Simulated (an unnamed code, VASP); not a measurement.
# Cross-check of GaP between VASP and the unnamed code

Aim: how closely do two programs agree when they are given the same cell, functional and k mesh?

Method: plane waves, with VASP 6.6.1 beside it; single point at LDA, in the unnamed code.

### Step 1. Starting point

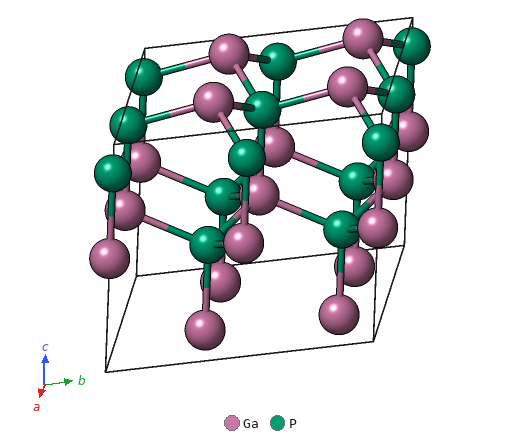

Start, viewed slightly off an axis; gallium pink, phosphorus teal. Some periodic images of atoms are drawn too.

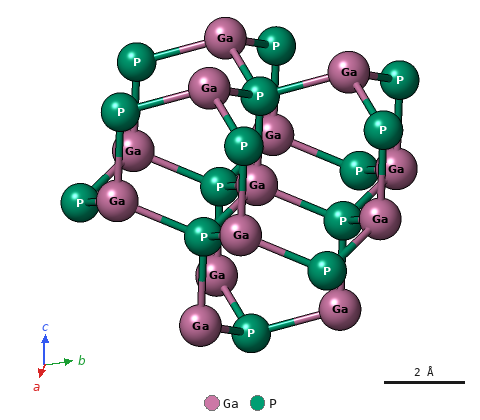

The atoms within 5 Å of the centre.

As a file:

```cif
data_structure
_symmetry_space_group_name_H-M 'P6_3mc'
_symmetry_Int_Tables_number 186
_cell_length_a 3.8417
_cell_length_b 3.8417
_cell_length_c 6.3329
_cell_angle_alpha 90.000
_cell_angle_beta 90.000
_cell_angle_gamma 120.000
_cell_volume 80.94
loop_
_atom_site_label
_atom_site_type_symbol
_atom_site_symmetry_multiplicity
_atom_site_Wyckoff_symbol
_atom_site_fract_x
_atom_site_fract_y
_atom_site_fract_z
_atom_site_occupancy
Ga1 Ga 2 b 0.33333 0.66667 0.00005 1
P1 P 2 b 0.33333 0.66667 0.37395 1
```

### Step 2. The unnamed code: single point, LDA

The unnamed code runs on its default PAW (the set named soft_2) files.

With cell and atoms fixed, the geometry can't cause a difference; cores, projectors, grids and the points listed under the comparison can.

input.yaml reads:

```yaml
crystal:
  lattice:
    - [7.68343776, 0.0, 0.0]
    - [-3.84171888, 6.6540523, 0.0]
    - [0.0, 0.0, 6.33293273]
  atoms:
    - { symbol: Ga, position: [0.166666665, 0.333333335, 5.449e-05] }
    - { symbol: Ga, position: [0.166666665, 0.833333335, 5.449e-05] }
    - { symbol: Ga, position: [0.666666665, 0.333333335, 5.449e-05] }
    - { symbol: Ga, position: [0.666666665, 0.833333335, 5.449e-05] }
    - { symbol: Ga, position: [0.333333335, 0.166666665, 0.50005449] }
    - { symbol: Ga, position: [0.333333335, 0.666666665, 0.50005449] }
    - { symbol: Ga, position: [0.833333335, 0.166666665, 0.50005449] }
    - { symbol: Ga, position: [0.833333335, 0.666666665, 0.50005449] }
    - { symbol: P, position: [0.166666665, 0.333333335, 0.37394551] }
    - { symbol: P, position: [0.166666665, 0.833333335, 0.37394551] }
    - { symbol: P, position: [0.666666665, 0.333333335, 0.37394551] }
    - { symbol: P, position: [0.666666665, 0.833333335, 0.37394551] }
    - { symbol: P, position: [0.333333335, 0.166666665, 0.87394551] }
    - { symbol: P, position: [0.333333335, 0.666666665, 0.87394551] }
    - { symbol: P, position: [0.833333335, 0.166666665, 0.87394551] }
    - { symbol: P, position: [0.833333335, 0.666666665, 0.87394551] }
hamiltonian:
  xc: lda
  pseudopotentials: { kind: paw }
kpoints:
  mp_grid: { grid: [2, 2, 2] }
scf:
  occupations: { method: gaussian, width: 0.05 }
  n_extra_bands: 8
output:
  forces: true
  stress: true
  eigenvalues: true
  write_density: true
  write_potential: true
  elf: true
  volumetric_format: npy
```

On the command line:

```console
$ dft run input.yaml --threads 4 --pin off --max-ram 9216MiB --backend cpu --events-out ev --progress --plain --runs-dir out
```

Numbers of over 12 decimals in the logs are rounded to 6 here.

Log:

```text
scf.n_extra_bands = 8 over 72 filled bands (N_el = 144.0): the run solves 80 bands
Engine: dft, aarch64-unknown-linux-gnu
Pseudopotentials: kind: paw
Pseudopotential: Ga, paw, valence charge 13, recommended cutoff 420 eV (normal), Ga.paw
Pseudopotential: P, paw, valence charge 5, recommended cutoff 420 eV (normal), P.paw
Functional definition: SPW92
  exchange = slater_x
  correlation = pw_c
Crystal: 16 atoms, lattice volume = 323.777 Å³
Basis set: ecut = 420 eV, 6339 PW (Γ)
Bands: 80, of which v1, the nominal top of the filled ones, is band 72 counted from 1 (71 counted from 0)
Symmetry: 48 space group operations
Space group: P63mc (ITA 186), of the structure as read, at distance tolerance 6.9e-5 Å
k-points: 4 of 8
Non-local potential: Ga, projectors of the file, l = 0: 2, l = 1: 2, l = 2: 3, l = 3: 1
Non-local potential: P, projectors of the file, l = 0: 2, l = 1: 2, l = 2: 2
PAW form: soft (Blöchl's): semilocal exchange-correlation on the pseudo side does not see the compensation charge
PAW frozen core: Ga, regenerated for the run's functional, and the local potential with it (the file was generated under x = pbe(κ = 0.804, μ = 0.219515), c = pbe(β = 0.066725))
PAW frozen core: P, regenerated for the run's functional, and the local potential with it (the file was generated under x = pbe(κ = 0.804, μ = 0.219515), c = pbe(β = 0.066725))
PAW one-centre angular grid: Ga, 590 points (default); XC on 64 Gauss nodes
PAW one-centre angular grid: P, 110 points (default); XC on 64 Gauss nodes
Initial density: superposition of atomic densities (neutral atoms: chi_scale 0, normalization atom), corrected by the library's trained network
Initial wavefunctions: pseudopotential atomic-orbital guess
Functional: x = slater, c = lda
SCF iter   1: F=—  HF=-35469.359322 eV  |F-HF|=—  |Δ(HF+E_count)|=         —  Δρ=5.84e-3  dr2=9.03e-2  ethr=1.77e-3  ⟨swp⟩=7.8  Hψ=1384  notcnv=0
preconditioner: auto → Resta (q_TF=auto, 2.384 Å⁻¹)  ε∞=4.7  [insulator: Δε(μ)=1.144 eV  Ē_g=12.953 eV  σ=0.050 eV  W_gap=1.00  n_scr=70 (ndim 8)  ℏωp=24.8 eV  f_vac=0.022  D(μ)=0.00/eV (n_scr^D=0)  ε∞_Penn≈4.7]
SCF iter   2: F=—  HF=-35469.332499 eV  |F-HF|=—  |Δ(HF+E_count)|=   2.68e-2  Δρ=2.83e-3  dr2=2.17e-2  ethr=6.27e-5  ⟨swp⟩=2.0  Hψ=589  notcnv=0  defer=2
SCF iter   3: F=—  HF=-35469.326792 eV  |F-HF|=—  |Δ(HF+E_count)|=   5.71e-3  Δρ=5.92e-4  dr2=6.29e-4  ethr=1.51e-5  ⟨swp⟩=2.0  Hψ=452  notcnv=0  defer=2
SCF iter   4: F=—  HF=-35469.326332 eV  |F-HF|=—  |Δ(HF+E_count)|=   4.60e-4  Δρ=2.23e-4  dr2=1.32e-4  ethr=4.37e-7  ⟨swp⟩=2.0  Hψ=601  notcnv=0  defer=2
SCF iter   5: F=—  HF=-35469.326313 eV  |F-HF|=—  |Δ(HF+E_count)|=   1.94e-5  Δρ=5.82e-5  dr2=1.27e-5  ethr=9.16e-8  ⟨swp⟩=2.2  Hψ=601  notcnv=0  defer=2
SCF iter   6: F=—  HF=-35469.326280 eV  |F-HF|=—  |Δ(HF+E_count)|=   3.31e-5  Δρ=1.01e-5  dr2=4.89e-7  ethr=8.80e-9  ⟨swp⟩=2.2  Hψ=397  notcnv=0  defer=2
SCF iter   7: F=-35469.326280 eV  HF=-35469.326280 eV  |F-HF|=7.79e-9  |Δ(HF+E_count)|=   1.87e-7  Δρ=2.68e-6  dr2=1.76e-8  ethr=6.94e-11  ⟨swp⟩=14.2  Hψ=2422  notcnv=0
SCF 1 converged in 7 iterations: F = -35469.326280 eV  dr2 = 1.76e-8
  greatest PAW one-centre occupation: 0.994 electrons in one spin orbital (limit 2), on the Ga atom at site 7 (counted from 0), in its partial waves of l = 2
SCF converged after 7 iterations
Free energy (F): -35469.326280 eV
Harris-Foulkes:  -35469.326280 eV  (|F-HF|=7.79e-9)
Internal energy: -35469.326280 eV  (E = F + TS)
E sigma→0 (E₀):  -35469.326280 eV
Fermi energy:    7.555391 eV
--- Per-component energies (eV) ---
  E_band       = -514.107289
  E_kinetic    = 1495.101999
  E_local      = -17669.085683  (includes V_loc(G=0)·N_el)
  E_nonlocal   = 3697.200731
  E_hartree    = 8150.881762
  E_xc         = -1040.800384
  E_vxc        = -957.177589  (∫ρ·V_xc dr)
  E_paw        = -19625.645017  (= ΣΔE_a)
  E_vpaw       = -3381.906625  (= ΣTr[D̂ρ^β])
  E_aug_tail   = -0.000905  (compensation charges beyond the density's cutoff)
  E_ewald      = -10491.745435
  E_core_change = 14.766651  (= ΣΔE_core)
  E_smearing   = -0.000000  (= −TS)
  E_closure    = -0.000000  (closes the sum)
  Σ components = -35469.326280   (vs F -35469.326280, Δ=0.00e0)
--- Forces (eV/Å), atoms counted from 1 ---
  atom   1  Ga    -0.00000000    -0.00000000    -0.00158030
  atom   2  Ga     0.00000000    -0.00000000    -0.00158030
  atom   3  Ga    -0.00000000    -0.00000000    -0.00158030
  atom   4  Ga     0.00000000    -0.00000000    -0.00158030
  atom   5  Ga     0.00000000     0.00000000    -0.00158030
  atom   6  Ga     0.00000000     0.00000000    -0.00158030
  atom   7  Ga     0.00000000     0.00000000    -0.00158030
  atom   8  Ga     0.00000000     0.00000000    -0.00158030
  atom   9  P      0.00000000    -0.00000000     0.00158669
  atom  10  P      0.00000000    -0.00000000     0.00158669
  atom  11  P      0.00000000    -0.00000000     0.00158669
  atom  12  P      0.00000000    -0.00000000     0.00158669
  atom  13  P      0.00000000     0.00000000     0.00158669
  atom  14  P     -0.00000000     0.00000000     0.00158669
  atom  15  P     -0.00000000     0.00000000     0.00158669
  atom  16  P     -0.00000000     0.00000000     0.00158669
  max |Σ_I F_I| component: 5.11e-5 eV/Å
--- Stress (GPa, compression-positive) ---
       -2.206630       0.000000       0.000000
        0.000000      -2.206630      -0.000000
       -0.000000       0.000000      -3.339478
  P = ⅓ Tr σ = -2.5842 GPa (-25.842 kbar)
--- Band table (eV) ---
  k-point 0: bands = [... 68 lower, 5.7419, 6.7758, 6.9679, 6.9679, 8.1414, 8.3171, 8.3171, 8.3171, ... 4 higher]
  k-point 1: bands = [... 68 lower, 6.2534, 6.2534, 6.2534, 6.2534, 8.4771, 8.4771, 8.4771, 8.4771, ... 4 higher]
  k-point 2: bands = [... 68 lower, 5.8931, 5.8931, 6.2846, 6.2846, 8.8145, 8.8145, 9.5243, 9.5243, ... 4 higher]
  k-point 3: bands = [... 68 lower, 5.4216, 5.4216, 5.4216, 5.4216, 9.2484, 9.2484, 9.2484, 9.2484, ... 4 higher]
```

Wall time 2.9 s (4 threads of Arm Neoverse V1, shared host); peak memory 0.78 GiB; 8.9 s of CPU time.

The column dr2 measures how far the density is from self-consistency, as an energy; F and HF (Harris–Foulkes) agree once it is small.

The run ends at a pressure of -2.58 GPa, with forces up to 0.0016 eV/Å.

### Step 3. VASP: single point, LDA

The same cell, functional (in two slightly different forms), mesh and smearing now go to VASP, with its own data sets and cutoff.

Lines of VASP's logs that name or quote its potential files are left out.

INCAR reads:

```
SYSTEM = GaP
PREC = Accurate
ENCUT = 400
EDIFF = 1E-06
NELM = 100
ISMEAR = 0
SIGMA = 0.05
LREAL = .FALSE.
ALGO = Normal
GGA = CA
NBANDS = 89
LWAVE = .FALSE.
LCHARG = .FALSE.
NCORE = 8
ICORELEVEL = 1
```

POSCAR reads:

```
GaP
1.0
    7.6834377600      0.0000000000      0.0000000000
   -3.8417188800      6.6540523000      0.0000000000
    0.0000000000      0.0000000000      6.3329327300
Ga Ga P
1 7 8
Direct
    0.1666666650      0.3333333350      0.0000544900
    0.1666666650      0.8333333350      0.0000544900
    0.6666666650      0.3333333350      0.0000544900
    0.6666666650      0.8333333350      0.0000544900
    0.3333333350      0.1666666650      0.5000544900
    0.3333333350      0.6666666650      0.5000544900
    0.8333333350      0.1666666650      0.5000544900
    0.8333333350      0.6666666650      0.5000544900
    0.1666666650      0.3333333350      0.3739455100
    0.1666666650      0.8333333350      0.3739455100
    0.6666666650      0.3333333350      0.3739455100
    0.6666666650      0.8333333350      0.3739455100
    0.3333333350      0.1666666650      0.8739455100
    0.3333333350      0.6666666650      0.8739455100
    0.8333333350      0.1666666650      0.8739455100
    0.8333333350      0.6666666650      0.8739455100
```

KPOINTS reads:

```
Automatic mesh
0
Gamma
2 2 2
0 0 0
```

PAW data sets: Ga_d, Ga_d and P (PBE family, release 64).

On the command line:

```console
$ mpirun -np 8 vasp_std
```

Log:

```text
[banner, memory and clock lines left out]
running    8 mpi-ranks, on    1 nodes
 distrk:  each k-point on    8 cores,    1 groups
 distr:  one band on    8 cores,    1 groups

 POSCAR found type information on POSCAR GaGaP
 POSCAR found :  3 types and      16 ions
|                                                                             |
|           W    W    AA    RRRRR   N    N  II  N    N   GGGG   !!!           |
|           W    W   A  A   R    R  NN   N  II  NN   N  G    G  !!!           |
|           W    W  A    A  R    R  N N  N  II  N N  N  G       !!!           |
|           W WW W  AAAAAA  RRRRR   N  N N  II  N  N N  G  GGG   !            |
|           WW  WW  A    A  R   R   N   NN  II  N   NN  G    G                |
|           W    W  A    A  R    R  N    N  II  N    N   GGGG   !!!           |
|                                                                             |
|     For optimal performance we recommend to set                             |
|       NCORE = 2 up to number-of-cores-per-socket                            |
|     NCORE specifies how many cores store one orbital (NPAR=cpu/NCORE).      |
|     This setting can greatly improve the performance of VASP for DFT.       |
|     The default, NCORE=1 might be grossly inefficient on modern             |
|     multi-core architectures or massively parallel machines. Do your        |
|     Unfortunately you need to use the default for GW and RPA                |
|     calculations (for HF NCORE is supported but not extensively tested      |
|     yet).                                                                   |
|                                                                             |

|                                                                             |
|               ----> ADVICE to this user running VASP <----                  |
|                                                                             |
|     You enforced a specific xc type in the INCAR file but a different       |
|     [... a line on the potential file left out ...]
|     I HOPE YOU KNOW WHAT YOU ARE DOING!                                     |
|                                                                             |

 LDA part: xc-table for (Slater(with rela. corr.)+CA(PZ))
 , standard interpolation
 POSCAR, INCAR and KPOINTS ok, starting setup
 FFT: planning ... GRIDC
 FFT: planning ... GRID_SOFT
 FFT: planning ... GRID
 WAVECAR not read
 entering main loop
       N       E                     dE             d eps       ncg     rms          rms(c)
DAV:   1     0.141065815241E+04    0.14107E+04   -0.52505E+04   776   0.206E+03
DAV:   2     0.202387415860E+03   -0.12083E+04   -0.11529E+04   768   0.608E+02
DAV:   3    -0.609804601255E+02   -0.26337E+03   -0.24873E+03   856   0.194E+02
DAV:   4    -0.843190005227E+02   -0.23339E+02   -0.22907E+02   868   0.570E+01
DAV:   5    -0.859257530306E+02   -0.16068E+01   -0.16017E+01  1048   0.150E+01    0.101E+01
DAV:   6    -0.835759159967E+02    0.23498E+01   -0.46363E+00  1063   0.177E+01    0.590E+00
DAV:   7    -0.832336713190E+02    0.34224E+00   -0.19163E+00   854   0.415E+00    0.228E+00
DAV:   8    -0.832087637282E+02    0.24908E-01   -0.33907E-01   830   0.452E+00    0.584E-01
DAV:   9    -0.832069794762E+02    0.17843E-02   -0.52104E-02   920   0.244E+00    0.160E-01
DAV:  10    -0.832077660986E+02   -0.78662E-03   -0.12212E-02   950   0.111E+00    0.897E-02
DAV:  11    -0.832079092651E+02   -0.14317E-03   -0.16888E-03   903   0.350E-01    0.559E-02
DAV:  12    -0.832079711749E+02   -0.61910E-04   -0.46299E-04   928   0.239E-01    0.208E-02
DAV:  13    -0.832079650985E+02    0.60765E-05   -0.11158E-04   836   0.152E-01    0.929E-03
DAV:  14    -0.832079693562E+02   -0.42577E-05   -0.46478E-05   960   0.305E-02    0.904E-03
DAV:  15    -0.832079698576E+02   -0.50148E-06   -0.15714E-06   534   0.272E-02
   1 F= -.83207970E+02 E0= -.83207970E+02  d E =-.472285E-12
```

(Part 1 of 2 ends here.)

[Lines on the potential files, build, host, timing and source positions are cut from VASP's logs without a mark.]

[Logs are printed without paths, hosts, clocks, repeated set-up lines and the standing remarks that a program may print on its own settings, such as how far it seeks lower states.]

[Hosts, paths, dates, database ids (printed as entryN), source tags and the programs' standing remarks are cut or masked in the printed files.]
